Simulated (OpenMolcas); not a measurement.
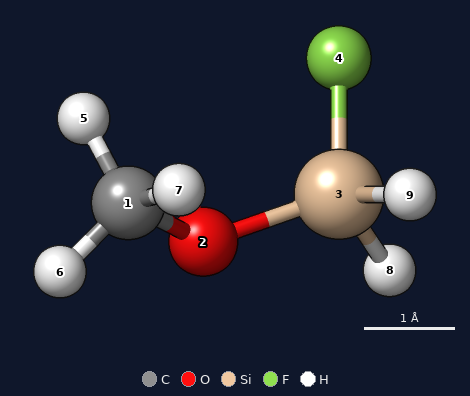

Fig. 1: The input geometry (ball-and-stick view, seen at a tilt; atoms are numbered from 1 in the order of the input).

**Run report: CH5FOSi, energy and gradient calculation (part 1 of 2)**

- system: CH5FOSi, SMILES CO[SiH2]F
- method: B3LYP/6-31G*, RKS (OpenMolcas 26.06)

The geometry comes from this level: PBE0-D4/def2-TZVP.

The input:
```
>>> EXPORT MOLCAS_PRINT=2

&GATEWAY
 BasLib
 $CurrDir
 Coord
 9
 angstrom
 C       -0.280200       1.150700      -0.688400
 O       -0.743600      -0.064200      -0.138000
 Si       0.168900      -1.127700       0.679900
 F        1.202000      -1.865200      -0.290100
 H        0.189600       0.979000      -1.660800
 H       -1.135900       1.813600      -0.823000
 H        0.443400       1.643500      -0.029000
 H       -0.748200      -2.141700       1.231900
 H        0.992400      -0.434200       1.700300
 Basis
 6-31Gs
 Group
 NoSym

&SEWARD
 GridInput
 Grid=UltraFine
 End of Grid

&SCF
 KSDFT
 B3LYP
 Thresholds
 1e-10 1e-07 1e-07 1e-05
 PrOrbitals
 1 1

&ALASKA
```

Command:
```bash
export MOLCAS_MEM=1860
pymolcas mol.inp > mol.log
```

What the program printed:
```
--- Start Module: gateway ---

                                              &GATEWAY

                       available to each process: 1.9 GB of memory, 1 thread

 Basis Set     1 Label: C.6-31GS
 Basis set is read from library:.
 basistype.tbl is not found

 Basis Set     2 Label: O.6-31GS
 Basis set is read from library:.
 basistype.tbl is not found

 Basis Set     3 Label: SI.6-31GS
 Basis set is read from library:.
 basistype.tbl is not found

 Basis Set     4 Label: F.6-31GS
 Basis set is read from library:.
 basistype.tbl is not found

 Basis Set     5 Label: H.6-31GS
 Basis set is read from library:.
 basistype.tbl is not found

++    Symmetry information:
      ---------------------

                    Character Table for C1

                             E
                    a        1  x, y, xy, Rz, z, xz, Ry, yz, Rx, I
--

++    Basis set information:
      ----------------------

      Basis set label: C.6-31GS.........

      Electronic valence basis set:
      ------------------
      Associated Effective Charge   6.000000 au
      Associated Actual Charge      6.000000 au
      Nuclear Model: Point charge

      Shell  nPrim  nBasis  Cartesian Spherical Contaminant
         s      10       3        X
         p       4       2        X
         d       1       1        X

      Basis set label: O.6-31GS.........

      Electronic valence basis set:
      ------------------
      Associated Effective Charge   8.000000 au
      Associated Actual Charge      8.000000 au
      Nuclear Model: Point charge

      Shell  nPrim  nBasis  Cartesian Spherical Contaminant
         s      10       3        X
         p       4       2        X
         d       1       1        X

      Basis set label: SI.6-31GS.........

      Electronic valence basis set:
      ------------------
      Associated Effective Charge  14.000000 au
      Associated Actual Charge     14.000000 au
      Nuclear Model: Point charge

      Shell  nPrim  nBasis  Cartesian Spherical Contaminant
         s      16       4        X
         p      10       3        X
         d       1       1        X

      Basis set label: F.6-31GS.........

      Electronic valence basis set:
      ------------------
      Associated Effective Charge   9.000000 au
      Associated Actual Charge      9.000000 au
      Nuclear Model: Point charge

      Shell  nPrim  nBasis  Cartesian Spherical Contaminant
         s      10       3        X
         p       4       2        X
         d       1       1        X

      Basis set label: H.6-31GS.........

      Electronic valence basis set:
      ------------------
      Associated Effective Charge   1.000000 au
      Associated Actual Charge      1.000000 au
      Nuclear Model: Point charge

      Shell  nPrim  nBasis  Cartesian Spherical Contaminant
         s       4       2        X
--

++    Molecular structure info:
      -------------------------

                    ************************************************
                    **** Cartesian Coordinates / bohr, angstrom ****
                    ************************************************

     Center  Label                x              y              z                     x              y              z
        1      C1              -0.529501       2.174508      -1.300887             -0.280200       1.150700      -0.688400
        2      O2              -1.405200      -0.121320      -0.260782             -0.743600      -0.064200      -0.138000
        3      SI3              0.319175      -2.131044       1.284825              0.168900      -1.127700       0.679900
        4      F4               2.271451      -3.524717      -0.548210              1.202000      -1.865200      -0.290100
        5      H5               0.358292       1.850042      -3.138457              0.189600       0.979000      -1.660800
        6      H6              -2.146540       3.427207      -1.555245             -1.135900       1.813600      -0.823000
        7      H7               0.837905       3.105765      -0.054802              0.443400       1.643500      -0.029000
        8      H8              -1.413893      -4.047226       2.327954             -0.748200      -2.141700       1.231900
        9      H9               1.875364      -0.820519       3.213101              0.992400      -0.434200       1.700300

                    ***************************************
                    *    InterNuclear Distances / bohr    *
                    ***************************************

               1 C1            2 O2            3 SI3           4 F4            5 H5            6 H6
    1 C1       0.000000
    2 O2       2.668238        0.000000
    3 SI3      5.093519        3.066164        0.000000
    4 F4       6.394765        5.018315        3.018894        0.000000
    5 H5       2.066426        3.908604        5.951134        6.265588        0.000000
    6 H6       2.061254        3.849320        6.711177        8.298314        3.356813        0.000000
    7 H7       2.071175        3.935483        5.430272        6.801603        3.363896        3.355825
    8 H8       7.256763        4.702592        2.786287        4.703944        8.234079        8.454771
    9 H9       5.927028        4.828959        2.803115        4.649412        7.055189        7.546921

               7 H7            8 H8            9 H9
    7 H7       0.000000
    8 H8       7.868507        0.000000
    9 H9       5.212602        4.691944        0.000000

                    *******************************************
                    *    InterNuclear Distances / angstrom    *
                    *******************************************

               1 C1            2 O2            3 SI3           4 F4            5 H5            6 H6
    1 C1       0.000000
    2 O2       1.411971        0.000000
    3 SI3      2.695374        1.622544        0.000000
    4 F4       3.383964        2.655578        1.597530        0.000000
    5 H5       1.093506        2.068344        3.149205        3.315606        0.000000
    6 H6       1.090769        2.036973        3.551402        4.391279        1.776349        0.000000
    7 H7       1.096019        2.082568        2.873576        3.599253        1.780097        1.775826
    8 H8       3.840114        2.488504        1.474440        2.489220        4.357287        4.474072
    9 H9       3.136448        2.555375        1.483344        2.460363        3.733445        3.993659

               7 H7            8 H8            9 H9
    7 H7       0.000000
    8 H8       4.163835        0.000000
    9 H9       2.758390        2.482870        0.000000

                    **************************************
                    *    Valence Bond Angles / degree    *
                    **************************************
                          Atom centers                 Phi
                      2 O2       1 C1       5 H5       110.64
                      2 O2       1 C1       6 H6       108.27
                      2 O2       1 C1       7 H7       111.66
                      5 H5       1 C1       6 H6       108.83
                      5 H5       1 C1       7 H7       108.78
                      6 H6       1 C1       7 H7       108.60
                      8 H8       3 SI3      9 H9       114.16
--

            Nuclear Potential Energy            182.27197451 au

--- Stop Module: gateway /rc=_RC_ALL_IS_WELL_ ---

--- Start Module: seward ---

                                              &SEWARD

                       available to each process: 1.9 GB of memory, 1 thread

               SEWARD will generate:
                  Multipole Moment integrals up to order  2
                  Kinetic Energy integrals
                  Nuclear Attraction integrals (point charge)
                  One-Electron Hamiltonian integrals
                  Velocity integrals
                  Orbital angular momentum around (  0.2845  -1.2360   0.0818 )
                  Velocity quadrupole around (  0.2845  -1.2360   0.0818 )
                  Two-Electron Repulsion integrals

                   Integrals are discarded if absolute value <: 1.00E-14
                   Integral cutoff threshold is set to       <: 1.00E-16

            Nuclear Potential Energy            182.27197451 au

      Basis set specifications :
      Symmetry species         a
      Basis functions           74

--- Stop Module: seward /rc=_RC_ALL_IS_WELL_ ---
--- Module seward spent 2 seconds ---

--- Start Module: scf ---

                                                &SCF

                       available to each process: 1.9 GB of memory, 1 thread

 ###############################################################################
 ###     Minimized-density-differences option turned off!                    ###
 ###############################################################################
++    Input section:
      --------------

      Header of the integral files:

      Cartesian coordinates in angstrom:
      -----------------------------------------------------
      No.  Label        X            Y            Z
      -----------------------------------------------------
       1   C1        -0.28020000   1.15070000  -0.68840000
       2   O2        -0.74360000  -0.06420000  -0.13800000
       3   SI3        0.16890000  -1.12770000   0.67990000
       4   F4         1.20200000  -1.86520000  -0.29010000
       5   H5         0.18960000   0.97900000  -1.66080000
       6   H6        -1.13590000   1.81360000  -0.82300000
       7   H7         0.44340000   1.64350000  -0.02900000
       8   H8        -0.74820000  -2.14170000   1.23190000
       9   H9         0.99240000  -0.43420000   1.70030000
      -----------------------------------------------------
      Nuclear repulsion energy =  182.27197451
--

++    Orbital specifications:
      -----------------------

      Symmetry species               1
                                     a
      Frozen orbitals                0
      Occupied orbitals             21
      Secondary orbitals            53
      Deleted orbitals               0
      Total number of orbitals      74
      Number of basis functions     74
--

      Molecular charge                           0.000

      Numerical integration parameters
      --------------------------------
      Radial quadrature type:                         MHL
      Size of radial grid:                            99
      Lebedev angular grid:                           41
      Angular grid pruned with the crowding factor:  1.00E+10
                                 and fading factor:  1.00E+01
      Screening threshold for integral computation:   1.00E-11
      Radial quadrature accuracy:                     1.00E-25
      Maximum batch size:                             128
      AO values are stored on disk
      The same grid will be used for all iterations.

      DFT functional specifications
      -----------------------------
      Using Libxc version: 6.2.2
      Please cite the following reference:
      S. Lehtola, C. Steigemann, M. J.T. Oliveira, and M. A.L. Marques.,  SoftwareX 7, 1–5 (2018) doi:10.1016/j.softx.2017.11.002

      * B3LYP

++    Optimization specifications:
      ----------------------------
```

Cost: the OpenMolcas run behind this (9 atoms in its input) took 38 s on one thread of Intel Xeon Platinum 8259CL (Skylake/Cascade Lake). The host was shared with other jobs, which can slow a run.
